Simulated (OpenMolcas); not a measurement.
# Co³⁺: multiconfigurational calculation

Co³⁺, among 6 point charges of −1.3 e at 2.06 Å, tetragonal octahedron (D4h), axial distortion 1.17, whose field is part of the energies. Computed at this level: state-averaged SS-CASPT2, IPEA shift 0.25, imaginary shift 0.1 hartree, closed shells 3s 3p correlated, active space 6 electrons in the shell 3d, basis ANO-RCC-VDZP, DKH2 scalar Hamiltonian, spin-orbit coupling by RASSI with atomic mean-field integrals (OpenMolcas).

Input:
```
&GATEWAY
Coord
1

Co 0.0 0.0 0.0
Basis=ANO-RCC-VDZP
Group=XYZ
NoMove
AngMom=0.0 0.0 0.0
AMFI
XField
3 Angstrom 0
2.060000 0.000000 0.000000 -1.300000
0.000000 2.060000 0.000000 -1.300000
0.000000 0.000000 2.410200 -1.300000
&SEWARD
&RASSCF
FileOrb=start.orb
Symmetry=1
Spin=5
nActEl=6 0 0
Inactive=3 6
Ras2=5 0
CIRoot=5 5 1
SDav=5
CIMx=300
Iter=120 100
PrWF=0.3
OrbListing=Nothing
MaxOrb=0
>>> COPY $Project.JobIph JOB001
&RASSCF
FileOrb=start.orb
Symmetry=1
Spin=3
nActEl=6 0 0
Inactive=3 6
Ras2=5 0
CIRoot=45 45 1
SDav=45
CIMx=300
Iter=120 100
PrWF=0.3
OrbListing=Nothing
MaxOrb=0
>>> COPY $Project.JobIph JOB002
&RASSCF
FileOrb=start.orb
Symmetry=1
Spin=1
nActEl=6 0 0
Inactive=3 6
Ras2=5 0
CIRoot=50 50 1
SDav=50
CIMx=300
Iter=120 100
PrWF=0.3
OrbListing=Nothing
MaxOrb=0
>>> COPY $Project.JobIph JOB003
&RASSI
NrOfJobIphs=3 5 45 50
1 2 3 4 5
1 2 3 4 5 6 7 8 9 10 11 12 13 14 15 16 17 18 19 20 21 22 23 24 25 26 27
28 29 30 31 32 33 34 35 36 37 38 39 40 41 42 43 44 45
1 2 3 4 5 6 7 8 9 10 11 12 13 14 15 16 17 18 19 20 21 22 23 24 25 26 27
28 29 30 31 32 33 34 35 36 37 38 39 40 41 42 43 44 45 46 47 48 49 50
IphNames
JOB001
JOB002
JOB003
EJob
SpinOrbit
DIPRint=1.0
SOCoupling=1000.0
Subsets=2
Property=9
'ANGMOM' 1 'ANGMOM' 2 'ANGMOM' 3 'MLTPL  1' 1 'MLTPL  1' 2 'MLTPL  1' 3
'AMFI' 1 'AMFI' 2 'AMFI' 3
SOProperty=3
'ANGMOM' 1 'ANGMOM' 2 'ANGMOM' 3
>>> COPY JOB001 $Project.JobIph
&CASPT2
Multistate=5 1 2 3 4 5
NoMult
Frozen=2 3
IPEA=0.25
Imaginary=0.1
MaxIter=60
WThr=0.0 0.3 0.05
PrWF=0.5
NoMix
>>> COPY JOB002 $Project.JobIph
&CASPT2
Multistate=45 1 2 3 4 5 6 7 8 9 10 11 12 13 14 15 16 17 18 19 20 21 22
23 24 25 26 27 28 29 30 31 32 33 34 35 36 37 38 39 40 41 42 43 44 45
NoMult
Frozen=2 3
IPEA=0.25
Imaginary=0.1
MaxIter=60
WThr=0.0 0.3 0.05
PrWF=0.5
NoMix
>>> COPY JOB003 $Project.JobIph
&CASPT2
Multistate=50 1 2 3 4 5 6 7 8 9 10 11 12 13 14 15 16 17 18 19 20 21 22
23 24 25 26 27 28 29 30 31 32 33 34 35 36 37 38 39 40 41 42 43 44 45 46
47 48 49 50
NoMult
Frozen=2 3
IPEA=0.25
Imaginary=0.1
MaxIter=60
WThr=0.0 0.3 0.05
PrWF=0.5
NoMix
```

The file start.orb holds starting orbitals from an earlier step. A driver script formed the levels outside the program, from RASSI's spin-orbit matrix and the CASPT2 energies (for multi-state variants, the effective Hamiltonian), averaged over the components of each term or state. The log and the time are those of the CASPT2 step.

Hardware: 1 thread of Arm Neoverse V1, 24 GiB of memory available, shared host.

Command:
```bash
OMP_NUM_THREADS=1 MOLCAS_MEM=1689 MOLCAS_PROJECT=a pymolcas a.inp > a.log  # once for each step of the input, in one work folder
```

Output (extracts):
```
--- CASPT2 ---
Orbital specifications:
      -----------------------

      Symmetry species                           1   2
                                                ag  au
      Frozen orbitals                            2   3
      Inactive orbitals                          1   3
      Active orbitals                            5   0
      Secondary orbitals                         7  13
      Deleted orbitals                           0   0
      Number of basis functions                 15  19
Type of calculation                        SS-CASPT2
      Fock operator                              state-specific
      IPEA shift                                 0.25
      Real shift                                 0.00
      Imaginary shift                            0.10
      The input orbitals will be transformed to quasi-canonical
Reference energy:       -1395.5713370198
      E2 (Non-variational):      -0.3081231079
      Shift correction:          -0.0000796937
      E2 (Variational):          -0.3082028017
      Total energy:           -1395.8795398215
      Residual norm:              0.0000002776
      Reference weight:           0.95725
      Contributions to the CASPT2 correlation energy
      Active & Virtual Only:         -0.0930367475
      One Inactive Excited:          -0.1493222383
      Two Inactive Excited:          -0.0657641221
Reference energy:       -1395.5713370198
      E2 (Non-variational):      -0.3081231079
      Shift correction:          -0.0000796937
      E2 (Variational):          -0.3082028017
      Total energy:           -1395.8795398215
      Residual norm:              0.0000002776
      Reference weight:           0.95725
      Contributions to the CASPT2 correlation energy
      Active & Virtual Only:         -0.0930367475
      One Inactive Excited:          -0.1493222383
      Two Inactive Excited:          -0.0657641221
::    CASPT2 Root  1     Total energy:  -1395.87953982
::    CASPT2 Root  2     Total energy:  -1395.87953982
::    CASPT2 Root  3     Total energy:  -1395.87475360
::    CASPT2 Root  4     Total energy:  -1395.87170195
::    CASPT2 Root  5     Total energy:  -1395.86044856
--- CASPT2 ---
Orbital specifications:
      -----------------------

      Symmetry species                           1   2
                                                ag  au
      Frozen orbitals                            2   3
      Inactive orbitals                          1   3
      Active orbitals                            5   0
      Secondary orbitals                         7  13
      Deleted orbitals                           0   0
      Number of basis functions                 15  19
Type of calculation                        SS-CASPT2
      Fock operator                              state-specific
      IPEA shift                                 0.25
      Real shift                                 0.00
      Imaginary shift                            0.10
      The input orbitals will be transformed to quasi-canonical
Reference energy:       -1395.4559314028
      E2 (Non-variational):      -0.3131293535
      Shift correction:          -0.0000803907
      E2 (Variational):          -0.3132097443
      Total energy:           -1395.7691411471
      Residual norm:              0.0000003960
      Reference weight:           0.95654
      Contributions to the CASPT2 correlation energy
      Active & Virtual Only:         -0.0928235298
      One Inactive Excited:          -0.1589804639
      Two Inactive Excited:          -0.0613253598
Reference energy:       -1395.4559314028
      E2 (Non-variational):      -0.3131293556
      Shift correction:          -0.0000803908
      E2 (Variational):          -0.3132097464
      Total energy:           -1395.7691411492
      Residual norm:              0.0000003960
      Reference weight:           0.95654
      Contributions to the CASPT2 correlation energy
      Active & Virtual Only:         -0.0928235328
      One Inactive Excited:          -0.1589804636
      Two Inactive Excited:          -0.0613253593
::    CASPT2 Root  1     Total energy:  -1395.76914115
::    CASPT2 Root  2     Total energy:  -1395.76914115
::    CASPT2 Root  3     Total energy:  -1395.76663982
::    CASPT2 Root  4     Total energy:  -1395.76565982
::    CASPT2 Root  5     Total energy:  -1395.76502429
::    CASPT2 Root  6     Total energy:  -1395.76502429
::    CASPT2 Root  7     Total energy:  -1395.76527254
::    CASPT2 Root  8     Total energy:  -1395.76070877
::    CASPT2 Root  9     Total energy:  -1395.76288147
::    CASPT2 Root 10     Total energy:  -1395.76288147
::    CASPT2 Root 11     Total energy:  -1395.76030931
::    CASPT2 Root 12     Total energy:  -1395.76609121
::    CASPT2 Root 13     Total energy:  -1395.76609121
::    CASPT2 Root 14     Total energy:  -1395.76633941
::    CASPT2 Root 15     Total energy:  -1395.75624047
::    CASPT2 Root 16     Total energy:  -1395.75367730
::    CASPT2 Root 17     Total energy:  -1395.75367730
::    CASPT2 Root 18     Total energy:  -1395.75334082
::    CASPT2 Root 19     Total energy:  -1395.74970735
::    CASPT2 Root 20     Total energy:  -1395.75364832
::    CASPT2 Root 21     Total energy:  -1395.75364832
::    CASPT2 Root 22     Total energy:  -1395.74099687
::    CASPT2 Root 23     Total energy:  -1395.74004415
::    CASPT2 Root 24     Total energy:  -1395.74004415
::    CASPT2 Root 25     Total energy:  -1395.73638702
::    CASPT2 Root 26     Total energy:  -1395.73375992
::    CASPT2 Root 27     Total energy:  -1395.73141190
::    CASPT2 Root 28     Total energy:  -1395.73141190
::    CASPT2 Root 29     Total energy:  -1395.73223466
::    CASPT2 Root 30     Total energy:  -1395.73183424
--- CASPT2 ---
Orbital specifications:
      -----------------------

      Symmetry species                           1   2
                                                ag  au
      Frozen orbitals                            2   3
      Inactive orbitals                          1   3
      Active orbitals                            5   0
      Secondary orbitals                         7  13
      Deleted orbitals                           0   0
      Number of basis functions                 15  19
Type of calculation                        SS-CASPT2
      Fock operator                              state-specific
      IPEA shift                                 0.25
      Real shift                                 0.00
      Imaginary shift                            0.10
      The input orbitals will be transformed to quasi-canonical
Reference energy:       -1395.4009176183
      E2 (Non-variational):      -0.3092895495
      Shift correction:          -0.0000730233
      E2 (Variational):          -0.3093625728
      Total energy:           -1395.7102801911
      Residual norm:              0.0000001203
      Reference weight:           0.95842
      Contributions to the CASPT2 correlation energy
      Active & Virtual Only:         -0.0909540282
      One Inactive Excited:          -0.1573811094
      Two Inactive Excited:          -0.0609544119
Reference energy:       -1395.3988915165
      E2 (Non-variational):      -0.3130559356
      Shift correction:          -0.0000787512
      E2 (Variational):          -0.3131346868
      Total energy:           -1395.7120262033
      Residual norm:              0.0000002621
      Reference weight:           0.95690
      Contributions to the CASPT2 correlation energy
      Active & Virtual Only:         -0.0920668428
      One Inactive Excited:          -0.1617228392
      Two Inactive Excited:          -0.0592662535
::    CASPT2 Root  1     Total energy:  -1395.71028019
::    CASPT2 Root  2     Total energy:  -1395.71202620
::    CASPT2 Root  3     Total energy:  -1395.71202620
::    CASPT2 Root  4     Total energy:  -1395.70865401
::    CASPT2 Root  5     Total energy:  -1395.70795856
::    CASPT2 Root  6     Total energy:  -1395.70817460
::    CASPT2 Root  7     Total energy:  -1395.70920343
::    CASPT2 Root  8     Total energy:  -1395.70920343
::    CASPT2 Root  9     Total energy:  -1395.70678214
::    CASPT2 Root 10     Total energy:  -1395.70639416
::    CASPT2 Root 11     Total energy:  -1395.70083869
::    CASPT2 Root 12     Total energy:  -1395.70083869
::    CASPT2 Root 13     Total energy:  -1395.70455935
::    CASPT2 Root 14     Total energy:  -1395.69589672
::    CASPT2 Root 15     Total energy:  -1395.69689683
::    CASPT2 Root 16     Total energy:  -1395.69689683
::    CASPT2 Root 17     Total energy:  -1395.69766775
::    CASPT2 Root 18     Total energy:  -1395.70236822
::    CASPT2 Root 19     Total energy:  -1395.70020743
::    CASPT2 Root 20     Total energy:  -1395.69471195
::    CASPT2 Root 21     Total energy:  -1395.69378812
::    CASPT2 Root 22     Total energy:  -1395.69378812
::    CASPT2 Root 23     Total energy:  -1395.68229947
::    CASPT2 Root 24     Total energy:  -1395.68471224
::    CASPT2 Root 25     Total energy:  -1395.67724864
::    CASPT2 Root 26     Total energy:  -1395.67724863
::    CASPT2 Root 27     Total energy:  -1395.67312072
::    CASPT2 Root 28     Total energy:  -1395.66505415
::    CASPT2 Root 29     Total energy:  -1395.64126388
::    CASPT2 Root 30     Total energy:  -1395.64126388
```

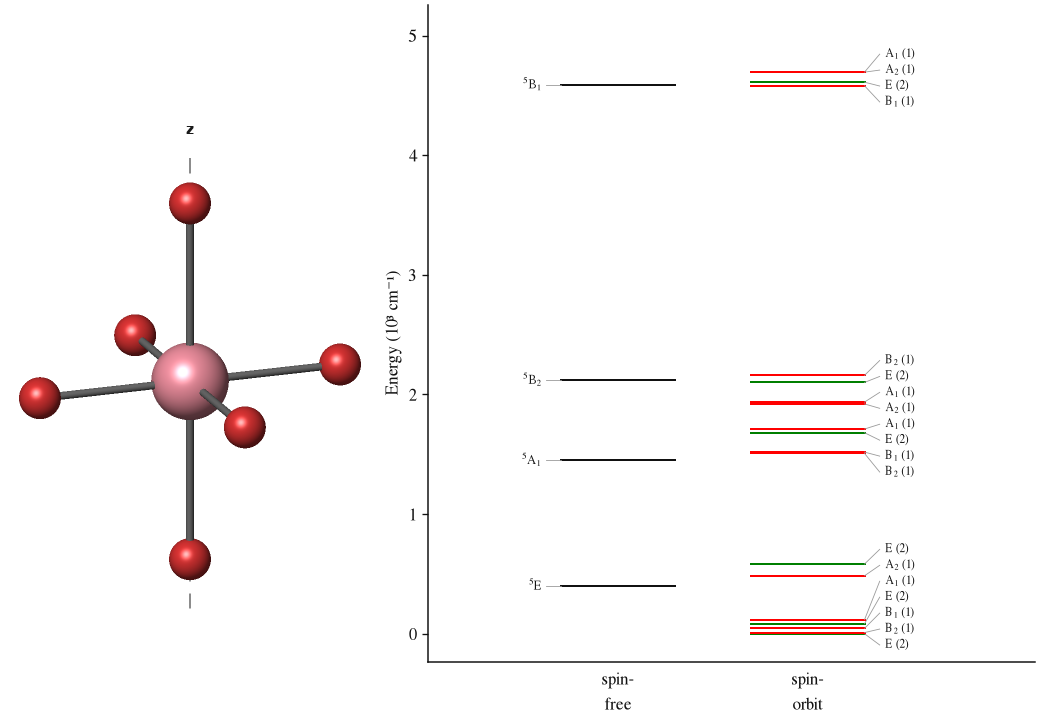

Fig. 1: Co³⁺ (3d⁶) among 6 point charges of −1.3 e at 2.06 Å, arranged as: tetragonal octahedron (D4h), axial distortion 1.17, with its levels. Labels give the representation in O, Td, D4 or D3 as the site allows (double group for half-integer spin) where it could be assigned and, in brackets, the degeneracy; spin-free states, where drawn, share the zero of the spin-orbit levels. The ground level is E, doubly degenerate, 100 % from states of spin multiplicity 5. Its principal g values are 0.00, 0.00 and 9.60, easy-axis. The next level lies at 9.7 cm⁻¹ (B₂). The lowest spin-free state is ⁵E, from the free-ion D term; of the same spin there follow at 1,050 cm⁻¹ (⁵A₁), 1,720 cm⁻¹ (⁵B₂) and 4,190 cm⁻¹ (⁵B₁) above it.

Key numbers:

- outcome: converged
- energy of the lowest spin-free term: −1395.87954 hartree
- energy of the lowest spin-orbit level: −1395.88136 hartree
- CASPT2 correlation energy: −0.3082 hartree
- largest spread among components of a term: 0.0 cm⁻¹
- lowest reference weight: 0.947
- wall time: 6.2 s

Remarks:

Caveats: point charges lack covalency, field too small at true ligand charges; small active space favours high spin, ground spin may be wrong.
